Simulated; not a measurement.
# Ionising zirconium step by step, Zr to Zr¹⁹⁺

Wanted: the ionisation ladder of zirconium and its errors against NIST. Each value is a difference of total energies (Δ-SCF).

Program: a radial shooting solver on a logarithmic mesh, Libxc functionals. Level of theory: non-relativistic Kohn-Sham, PBE, spin-polarised, spherical densities, point nucleus; open shells are filled with parallel spins first. These are calculated values, not measurements, unless marked.

## (1) The system

| Item | Value |
| --- | --- |
| element | zirconium (Z = 40) |
| charges | 0 to 19 |
| first configuration | [Kr] 4d2 5s2 |
| last configuration | [Ar] 3d3 |

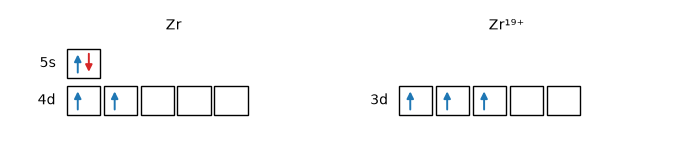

The shells outside the core, filled by Hund's rule for the drawing.

## (2) Zr, [Kr] 4d2 5s2

The run's settings:

```text
Z 40
configuration [Kr] 4d2 5s2
relativity non-relativistic
functional pbe,pbe
spin polarised
nucleus point
```

## (3) Zr⁺, [Kr] 4d2 5s1

The run's settings:

```text
Z 40
configuration [Kr] 4d2 5s1
relativity non-relativistic
functional pbe,pbe
spin polarised
nucleus point
```

## (4) Zr²⁺, [Kr] 4d2

The run's settings:

```text
Z 40
configuration [Kr] 4d2 5s0 5p0
relativity non-relativistic
functional pbe,pbe
spin polarised
nucleus point
```

## (5) Zr³⁺, [Kr] 4d1

The run's settings:

```text
Z 40
configuration [Kr] 4d1 5s0 5p0
relativity non-relativistic
functional pbe,pbe
spin polarised
nucleus point
```

## (6) Zr⁴⁺, [Kr]

The run's settings:

```text
Z 40
configuration [Kr]
relativity non-relativistic
functional pbe,pbe
spin polarised
nucleus point
```

## (7) Zr⁵⁺, [Ar] 3d10 4s2 4p5

The run's settings:

```text
Z 40
configuration [Ar] 3d10 4s2 4p5 5s0 4d0
relativity non-relativistic
functional pbe,pbe
spin polarised
nucleus point
```

## (8) Zr⁶⁺, [Ar] 3d10 4s2 4p4

The run's settings:

```text
Z 40
configuration [Ar] 3d10 4s2 4p4
relativity non-relativistic
functional pbe,pbe
spin polarised
nucleus point
```

## (9) Zr⁷⁺, [Ar] 3d10 4s2 4p3

The run's settings:

```text
Z 40
configuration [Ar] 3d10 4s2 4p3
relativity non-relativistic
functional pbe,pbe
spin polarised
nucleus point
```

## (10) Zr⁸⁺, [Ar] 3d10 4s2 4p2

The run's settings:

```text
Z 40
configuration [Ar] 3d10 4s2 4p2
relativity non-relativistic
functional pbe,pbe
spin polarised
nucleus point
```

## (11) Zr⁹⁺, [Ar] 3d10 4s2 4p1

The run's settings:

```text
Z 40
configuration [Ar] 3d10 4s2 4p1 5s0 4d0
relativity non-relativistic
functional pbe,pbe
spin polarised
nucleus point
```

## (12) Zr¹⁰⁺, [Ar] 3d10 4s2

The run's settings:

```text
Z 40
configuration [Ar] 3d10 4s2
relativity non-relativistic
functional pbe,pbe
spin polarised
nucleus point
```

## (13) Zr¹¹⁺, [Ar] 3d10 4s1

The run's settings:

```text
Z 40
configuration [Ar] 3d10 4s1 4p0 5s0
relativity non-relativistic
functional pbe,pbe
spin polarised
nucleus point
```

## (14) Zr¹²⁺, [Ar] 3d10

The run's settings:

```text
Z 40
configuration [Ar] 3d10
relativity non-relativistic
functional pbe,pbe
spin polarised
nucleus point
```

## (15) Zr¹³⁺, [Ar] 3d9

The run's settings:

```text
Z 40
configuration [Ar] 3d9
relativity non-relativistic
functional pbe,pbe
spin polarised
nucleus point
```

## (16) Zr¹⁴⁺, [Ar] 3d8

The run's settings:

```text
Z 40
configuration [Ar] 3d8 4s0 4p0
relativity non-relativistic
functional pbe,pbe
spin polarised
nucleus point
```

## (17) Zr¹⁵⁺, [Ar] 3d7

The run's settings:

```text
Z 40
configuration [Ar] 3d7
relativity non-relativistic
functional pbe,pbe
spin polarised
nucleus point
```

## (18) Zr¹⁶⁺, [Ar] 3d6

The run's settings:

```text
Z 40
configuration [Ar] 3d6 4s0 4p0
relativity non-relativistic
functional pbe,pbe
spin polarised
nucleus point
```

## (19) Zr¹⁷⁺, [Ar] 3d5

The run's settings:

```text
Z 40
configuration [Ar] 3d5 4s0 4p0
relativity non-relativistic
functional pbe,pbe
spin polarised
nucleus point
```

## (20) Zr¹⁸⁺, [Ar] 3d4

The run's settings:

```text
Z 40
configuration [Ar] 3d4
relativity non-relativistic
functional pbe,pbe
spin polarised
nucleus point
```

## (21) Zr¹⁹⁺, [Ar] 3d3

The run's settings:

```text
Z 40
configuration [Ar] 3d3
relativity non-relativistic
functional pbe,pbe
spin polarised
nucleus point
```

**Question.** What will these runs give? Wanted: for each run, species; configuration; Δ-SCF; −ε(HOMO); NIST; error.

As calculated:

```csv
species,configuration,Δ-SCF (eV),−ε(HOMO) (eV),NIST (eV),error (%)
Zr,[Kr] 4d2 5s2,6.262,3.923,6.634 (exp.),-5.6
Zr⁺,[Kr] 4d2 5s1,13.107,10.238,13.130 (exp.),-0.2
Zr²⁺,[Kr] 4d2,23.493,18.203,23.170 (semi-emp.),+1.4
Zr³⁺,[Kr] 4d1,34.887,29.001,34.418 (exp.),+1.4
Zr⁴⁺,[Kr],80.334,72.531,80.35 (semi-emp.),-0.0
Zr⁵⁺,[Ar] 3d10 4s2 4p5,96.218,88.214,96.38 (semi-emp.),-0.2
Zr⁶⁺,[Ar] 3d10 4s2 4p4,112.37,104.27,112 (theory),+0.3
Zr⁷⁺,[Ar] 3d10 4s2 4p3,134.30,125.47,133.7 (semi-emp.),+0.4
Zr⁸⁺,[Ar] 3d10 4s2 4p2,152.13,143.18,153 (theory),-0.6
Zr⁹⁺,[Ar] 3d10 4s2 4p1,170.08,161.11,172.02 (semi-emp.),-1.1
Zr¹⁰⁺,[Ar] 3d10 4s2,212.27,202.78,214.9 (semi-emp.),-1.2
Zr¹¹⁺,[Ar] 3d10 4s1,234.05,224.31,236.25 (exp.),-0.9
Zr¹²⁺,[Ar] 3d10,429.29,406.32,426 (theory),+0.8
Zr¹³⁺,[Ar] 3d9,476.25,452.52,470 (theory),+1.3
Zr¹⁴⁺,[Ar] 3d8,524.65,500.21,520 (theory),+0.9
Zr¹⁵⁺,[Ar] 3d7,574.41,549.31,573 (theory),+0.2
Zr¹⁶⁺,[Ar] 3d6,625.41,599.71,622 (theory),+0.5
Zr¹⁷⁺,[Ar] 3d5,693.46,666.16,690 (theory),+0.5
Zr¹⁸⁺,[Ar] 3d4,748.98,720.99,745 (theory),+0.5
```

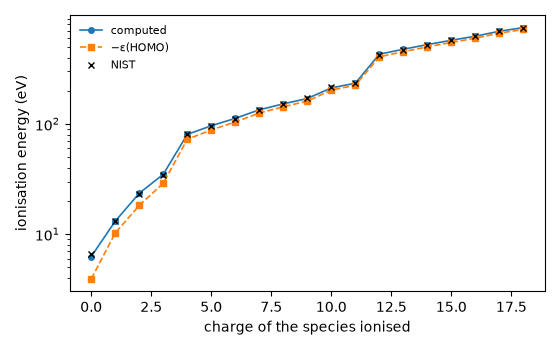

Ionisation energy against charge, on a logarithmic scale.

Reference values: NIST Atomic Spectra Database (exp. measured, semi-emp. semi-empirical, theory a theoretical value adopted there). The steepest step, after dividing by the final charge, comes at Zr⁴⁺ in [Kr], where the value goes from 34.887 to 80.334 eV. There the highest level belongs to another shell. Against the measured or semi-empirical entries the Δ-SCF values err by -0.6 % on average (signed), at worst -5.6 % (Zr). Minus the highest eigenvalue gives 63 to 96 % of the Δ-SCF value along the ladder. Relativity is left out here, which matters for elements this heavy. Open shells are spherical and high-spin; term and fine-structure splittings are not resolved.

**Sources of the measured values.**

NIST Atomic Spectra Database reports: ionisation energy of Zr 6.63413 eV; ionisation energy of Zr⁺ 13.13 eV; ionisation energy of Zr³⁺ 34.4184 eV; ionisation energy of Zr¹¹⁺ 236.252 ± 0.025 eV.

Timing: 20 timed runs behind this needed 0.11 to 0.18 s of wall time each (median 0.15 s), on one thread (processor not recorded).
